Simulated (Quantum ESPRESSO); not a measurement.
# ZrO2 (Fm-3m): a volume series of phonon spectra

Aim: how the vibrations of ZrO2 shift with volume, and the expansion that follows.

Program: Quantum ESPRESSO 7.5. Level of theory: DFT PBE, scalar-relativistic, plane waves, GBRV ultrasoft pseudopotentials. Results are calculated unless marked as measured.

The database entry behind the starting cell differs from later determinations by our own check (about 0.5 % short), so it need not match the best structure at ambient conditions.

## 1. The structure

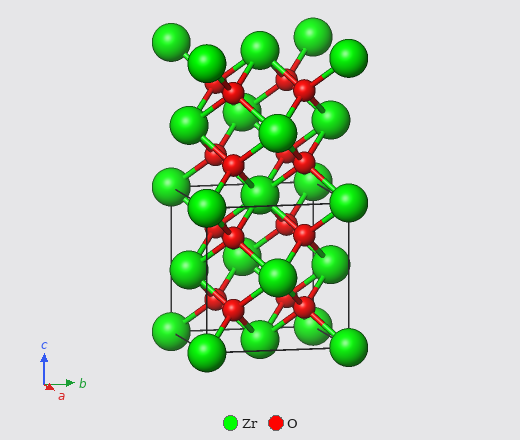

The cell as given, slightly off an axis (zirconium green, oxygen red). 1×1×2 cells are drawn. This picture shows the conventional cell, with its axes. Some periodic images of atoms are drawn too.

## 2. A first coarse run

Before spending time, one coarse run tells the gap and the pressure of the starting cell.

File probe.in:

```
&CONTROL
  calculation = 'scf'
  prefix      = 'x'
  outdir      = './tmp'
  pseudo_dir  = './pseudo'
  tprnfor     = .true.
  tstress     = .true.
  verbosity   = 'high'
/
&SYSTEM
  ibrav       = 0
  nat         = 3
  ntyp        = 2
  ecutwfc     = 45.0
  ecutrho     = 270.0
  occupations = 'smearing'
  smearing    = 'gaussian'
  degauss     = 0.01
/
&ELECTRONS
  conv_thr         = 1.0d-07
  mixing_beta      = 0.7
  electron_maxstep = 100
/
ATOMIC_SPECIES
 Zr     91.2240  Zr.upf
 O      15.9990  O.upf
CELL_PARAMETERS angstrom
     0.000000000    2.535000000    2.535000000
     2.535000000    0.000000000    2.535000000
     2.535000000    2.535000000    0.000000000
ATOMIC_POSITIONS crystal
 Zr     0.000000000   0.000000000   0.000000000
 O      0.250000000   0.250000000   0.250000000
 O      0.750000000   0.750000000   0.750000000
K_POINTS automatic
 6 6 6 0 0 0
```

Started as:

```
$ OMP_NUM_THREADS=1 mpirun -n 8 pw.x -nk 8 -in probe.in > probe.out
```

The log of the run:

```text
Program PWSCF v.7.5

     This program is part of the open-source Quantum ESPRESSO suite
     for quantum simulation of materials; please cite
         "P. Giannozzi et al., J. Phys.:Condens. Matter 21 395502 (2009);
         "P. Giannozzi et al., J. Phys.:Condens. Matter 29 465901 (2017);
         "P. Giannozzi et al., J. Chem. Phys. 152 154105 (2020);
     in publications or presentations arising from this work. More details at

     Message from routine setup:
     using ibrav=0 with symmetry is DISCOURAGED, use correct ibrav instead

     G-vector sticks info
     --------------------
     sticks:   dense  smooth     PW     G-vecs:    dense   smooth      PW
     Sum         847     571    187                16457     8873    1591

     Using Slab Decomposition

     bravais-lattice index     =            0
     lattice parameter (alat)  =       6.7747  a.u.
     unit-cell volume          =     219.8672 (a.u.)^3
     number of atoms/cell      =            3
     number of atomic types    =            2
     number of electrons       =        24.00
     number of Kohn-Sham states=           16
     kinetic-energy cutoff     =      45.0000  Ry
     charge density cutoff     =     270.0000  Ry
     scf convergence threshold =      1.0E-07
     mixing beta               =       0.7000
     number of iterations used =            8  plain     mixing
     Exchange-correlation= SLA  PW   PBE  PBE
                           (   1   4   3   4   0   0   0)

     celldm(1)=   6.774727  celldm(2)=   0.000000  celldm(3)=   0.000000
     celldm(4)=   0.000000  celldm(5)=   0.000000  celldm(6)=   0.000000

     crystal axes: (cart. coord. in units of alat)
               a(1) = (   0.000000   0.707107   0.707107 )
               a(2) = (   0.707107   0.000000   0.707107 )
               a(3) = (   0.707107   0.707107   0.000000 )

     reciprocal axes: (cart. coord. in units 2 pi/alat)
               b(1) = ( -0.707107  0.707107  0.707107 )
               b(2) = (  0.707107 -0.707107  0.707107 )
               b(3) = (  0.707107  0.707107 -0.707107 )

     PseudoPot. # 1 for Zr read from file:
     ./pseudo/Zr.upf
     Pseudo is Ultrasoft + core correction, Zval = 12.0
     Using radial grid of  887 points,  6 beta functions with:
                l(1) =   0
                l(2) =   0
                l(3) =   1
                l(4) =   1
                l(5) =   2
                l(6) =   2
     Q(r) pseudized with  6 coefficients,  rinner =    1.200   1.200   1.200
                                                       1.200   1.200

     PseudoPot. # 2 for O  read from file:
     ./pseudo/O.upf
     Pseudo is Ultrasoft + core correction, Zval =  6.0
     Using radial grid of  737 points,  5 beta functions with:
                l(1) =   0
                l(2) =   0
                l(3) =   1
                l(4) =   1
                l(5) =   2
     Q(r) pseudized with  8 coefficients,  rinner =    0.900   0.900   0.900
                                                       0.900   0.900

     atomic species   valence    mass     pseudopotential
     Zr               12.00    91.22400     Zr( 1.00)
     O                 6.00    15.99900     O ( 1.00)

     48 Sym. Ops., with inversion, found

                                    s                        frac. trans.

      isym =  1     identity

 cryst.   s( 1) = (     1          0          0      )
                  (     0          1          0      )
                  (     0          0          1      )

 cart.    s( 1) = (  1.0000000 -0.0000000  0.0000000 )
                  ( -0.0000000  1.0000000  0.0000000 )
                  ( -0.0000000  0.0000000  1.0000000 )

      isym =  2     180 deg rotation - cart. axis [0,0,1]

 cryst.   s( 2) = (     0          1         -1      )
                  (     1          0         -1      )
                  (     0          0         -1      )

 cart.    s( 2) = ( -1.0000000  0.0000000  0.0000000 )
                  (  0.0000000 -1.0000000  0.0000000 )
                  (  0.0000000 -0.0000000  1.0000000 )

      isym =  3     180 deg rotation - cart. axis [0,1,0]

 cryst.   s( 3) = (     0         -1          1      )
                  (     0         -1          0      )
                  (     1         -1          0      )

 cart.    s( 3) = ( -1.0000000 -0.0000000 -0.0000000 )
                  (  0.0000000  1.0000000 -0.0000000 )
                  (  0.0000000  0.0000000 -1.0000000 )

      isym =  4     180 deg rotation - cart. axis [1,0,0]

 cryst.   s( 4) = (    -1          0          0      )
                  (    -1          0          1      )
                  (    -1          1          0      )

 cart.    s( 4) = (  1.0000000  0.0000000 -0.0000000 )
                  ( -0.0000000 -1.0000000 -0.0000000 )
                  ( -0.0000000 -0.0000000 -1.0000000 )

      isym =  5     180 deg rotation - cart. axis [1,1,0]

 cryst.   s( 5) = (    -1          0          1      )
[...]
cart.    s( 5) = ( -0.0000000  1.0000000 -0.0000000 )
[...]
isym =  6     180 deg rotation - cart. axis [1,-1,0]

 cryst.   s( 6) = (     0         -1          0      )
[...]
cart.    s( 6) = (  0.0000000 -1.0000000 -0.0000000 )
[...]
isym =  7      90 deg rotation - cart. axis [0,0,-1]

 cryst.   s( 7) = (     0          1          0      )
[...]
cart.    s( 7) = (  0.0000000  1.0000000  0.0000000 )
[...]
isym =  8      90 deg rotation - cart. axis [0,0,1]

 cryst.   s( 8) = (     1          0         -1      )
[...]
cart.    s( 8) = ( -0.0000000 -1.0000000  0.0000000 )
[...]
isym =  9     180 deg rotation - cart. axis [1,0,1]

 cryst.   s( 9) = (    -1          1          0      )
[...]
cart.    s( 9) = (  0.0000000  0.0000000  1.0000000 )
[...]
isym = 10     180 deg rotation - cart. axis [-1,0,1]

 cryst.   s(10) = (     0          0         -1      )
[...]
cart.    s(10) = ( -0.0000000  0.0000000 -1.0000000 )
[...]
isym = 11      90 deg rotation - cart. axis [0,1,0]

 cryst.   s(11) = (     0          0          1      )
[...]
cart.    s(11) = ( -0.0000000 -0.0000000  1.0000000 )
[...]
isym = 12      90 deg rotation - cart. axis [0,-1,0]

 cryst.   s(12) = (     1         -1          0      )
[...]
cart.    s(12) = (  0.0000000 -0.0000000 -1.0000000 )
[...]
1.0000   1.0000   1.0000   1.0000   0.0000   0.0000   0.0000   0.0000

          k =-0.3536-0.3536 0.3536 (  1104 PWs)   bands (ev):

   -35.5459 -14.1360 -13.4902 -13.4902  -4.8033  -3.5050   8.1718   8.1718
     9.8947   9.9593  10.7924  10.7924  16.4920  16.4920  18.6497  21.0360

     occupation numbers
     1.0000   1.0000   1.0000   1.0000   1.0000   1.0000   1.0000   1.0000
     1.0000   1.0000   1.0000   1.0000   0.0000   0.0000   0.0000   0.0000

          k = 0.2357 0.0000-0.0000 (  1130 PWs)   bands (ev):

[...]
occupation numbers
[...]
k = 0.3536 0.1179-0.1179 (  1115 PWs)   bands (ev):

[...]
occupation numbers
[...]
k =-0.2357-0.4714 0.4714 (  1115 PWs)   bands (ev):

[...]
occupation numbers
[...]
k =-0.1179-0.3536 0.3536 (  1126 PWs)   bands (ev):

[...]
occupation numbers
[...]
k = 0.0000-0.2357 0.2357 (  1127 PWs)   bands (ev):

[...]
occupation numbers
[...]
k = 0.4714 0.0000-0.0000 (  1118 PWs)   bands (ev):

[...]
occupation numbers
[...]
k =-0.1179-0.5893 0.5893 (  1114 PWs)   bands (ev):

[...]
occupation numbers
[...]
k =-0.0000-0.4714 0.4714 (  1125 PWs)   bands (ev):

[...]
occupation numbers
[...]
k =-0.7071 0.0000 0.0000 (  1106 PWs)   bands (ev):

[...]
occupation numbers
[...]
k =-0.2357-0.4714 0.7071 (  1124 PWs)   bands (ev):

[...]
occupation numbers
[...]
k =-0.1179-0.3536 0.5893 (  1120 PWs)   bands (ev):

   -35.5335 -13.9806 -13.8102 -13.5622  -4.1857  -3.8649   7.7195   8.0931
     9.4337  10.2186  11.3111  11.6816  16.7367  17.0160  18.7787  19.4168

     occupation numbers
     1.0000   1.0000   1.0000   1.0000   1.0000   1.0000   1.0000   1.0000
     1.0000   1.0000   1.0000   1.0000   0.0000   0.0000   0.0000   0.0000

          k =-0.7071 0.2357 0.0000 (  1126 PWs)   bands (ev):

   -35.5293 -14.0543 -13.7589 -13.6036  -4.1905  -3.7792   7.0454   8.4275
     9.6496  10.4681  11.0153  12.2937  16.7194  17.1988  18.5827  19.2350

     occupation numbers
     1.0000   1.0000   1.0000   1.0000   1.0000   1.0000   1.0000   1.0000
     1.0000   1.0000   1.0000   1.0000   0.0000   0.0000   0.0000   0.0000

     the Fermi energy is    13.9009 ev

!    total energy              =    -164.20090595 Ry
     estimated scf accuracy    <       0.00000008 Ry
     smearing contrib. (-TS)   =      -0.00000000 Ry
     internal energy E=F+TS    =    -164.20090595 Ry

     The total energy is F=E-TS. E is the sum of the following terms:
     one-electron contribution =     -22.91118106 Ry
     hartree contribution      =      27.00042672 Ry
     xc contribution           =     -32.62993373 Ry
     ewald contribution        =    -135.66021789 Ry

     convergence has been achieved in   8 iterations

     negative rho (up, down):  6.571E-02 0.000E+00

     Forces acting on atoms (cartesian axes, Ry/au):

     atom    1 type  1   force =    -0.00000000   -0.00000000    0.00000000
     atom    2 type  2   force =    -0.00000000    0.00000000    0.00000000
     atom    3 type  2   force =     0.00000000   -0.00000000   -0.00000000
     The non-local contrib.  to forces
     atom    1 type  1   force =     0.00000000    0.00000000   -0.00000000
     atom    2 type  2   force =     0.00000000   -0.00000000   -0.00000000
     atom    3 type  2   force =    -0.00000000   -0.00000000    0.00000000
     The ionic contribution  to forces
     atom    1 type  1   force =     0.00000000    0.00000000    0.00000000
     atom    2 type  2   force =     0.00000000    0.00000000    0.00000000
     atom    3 type  2   force =    -0.00000000    0.00000000    0.00000000
     The local contribution  to forces
     atom    1 type  1   force =     0.00000000    0.00000000    0.00000000
     atom    2 type  2   force =    -0.00000000   -0.00000000   -0.00000000
     atom    3 type  2   force =    -0.00000000   -0.00000000   -0.00000000
     The core correction contribution to forces
     atom    1 type  1   force =    -0.00000000   -0.00000000    0.00000000
     atom    2 type  2   force =    -0.00000000   -0.00000000   -0.00000000
     atom    3 type  2   force =    -0.00000000   -0.00000000   -0.00000000
     The Hubbard contrib.    to forces
     atom    1 type  1   force =     0.00000000    0.00000000    0.00000000
     atom    2 type  2   force =     0.00000000    0.00000000    0.00000000
     atom    3 type  2   force =     0.00000000    0.00000000    0.00000000
     The SCF correction term to forces
     atom    1 type  1   force =     0.00000000   -0.00000000   -0.00000000
     atom    2 type  2   force =     0.00000000    0.00000000    0.00000000
     atom    3 type  2   force =    -0.00000000   -0.00000000   -0.00000000

     Total force =     0.000000     Total SCF correction =     0.000000

     Computing stress (Cartesian axis) and pressure

     negative rho (up, down):  6.571E-02 0.000E+00
          total   stress  (Ry/bohr**3)                   (kbar)     P=       67.91
   0.00046166   0.00000000  -0.00000000           67.91        0.00       -0.00
  -0.00000000   0.00046166   0.00000000           -0.00       67.91        0.00
  -0.00000000  -0.00000000   0.00046166           -0.00       -0.00       67.91

     kinetic stress (kbar)  25776.28      0.00      0.00
                                0.00  25776.28      0.00
                                0.00      0.00  25776.28

     local   stress (kbar)  -6260.15     -0.00     -0.00
                               -0.00  -6260.15     -0.00
                               -0.00     -0.00  -6260.15

     nonloc. stress (kbar)  11241.70     -0.00     -0.00
                               -0.00  11241.70     -0.00
                               -0.00     -0.00  11241.70

     hartree stress (kbar)   6021.66      0.00      0.00
                                0.00   6021.66      0.00
                                0.00      0.00   6021.66

     exc-cor stress (kbar)  -1870.66     -0.00      0.00
                               -0.00  -1870.66      0.00
                                0.00      0.00  -1870.66

     corecor stress (kbar)  -4585.84     -0.00     -0.00
                               -0.00  -4585.84     -0.00
                               -0.00     -0.00  -4585.84

     ewald   stress (kbar) -30255.09      0.00     -0.00
                                0.00 -30255.09      0.00
                               -0.00      0.00 -30255.09

     hubbard stress (kbar)      0.00      0.00      0.00
                                0.00      0.00      0.00
                                0.00      0.00      0.00

     DFT-D   stress (kbar)      0.00      0.00      0.00
[...]
XDM     stress (kbar)      0.00      0.00      0.00
[...]
dft-nl  stress (kbar)      0.00      0.00      0.00
                                0.00      0.00      0.00
                                0.00      0.00      0.00

     TS-vdW  stress (kbar)      0.00      0.00      0.00
                                0.00      0.00      0.00
                                0.00      0.00      0.00

     MDB     stress (kbar)      0.00      0.00      0.00
                                0.00      0.00      0.00
                                0.00      0.00      0.00

     3D-RISM stress (kbar)      0.00      0.00      0.00
                                0.00      0.00      0.00
                                0.00      0.00      0.00

     Writing all to output data dir ./tmp/x.save/ :
     XML data file, charge density, pseudopotentials, collected wavefunctions

   JOB DONE.
```

Wall time 1.8 s (8 MPI ranks of Arm Neoverse V2, shared host); 13 s of CPU time.

A gap read on the k-mesh alone can miss the band edges.

This step gave:

```yaml
volume_per_atom: 10.86 Å³
pressure: 6.791 GPa
gap_on_the_k_mesh: 3.397 eV
```

The start is under 6.8 GPa at this level and looks like an insulator or semiconductor on this mesh.

(Continued in part 2 of 8.)

[Logs are printed without paths, hosts, clocks, repeated set-up lines and the standing remarks that a program may print on its own settings, such as how far it seeks lower states.]

[Hosts, paths, dates, database ids (printed as entryN), source tags and the programs' standing remarks are cut or masked in the printed files.]

[A step with changed settings may run another functional than the one named; its input shows which.]

[Of the runs on displaced cells, only some may be shown.]
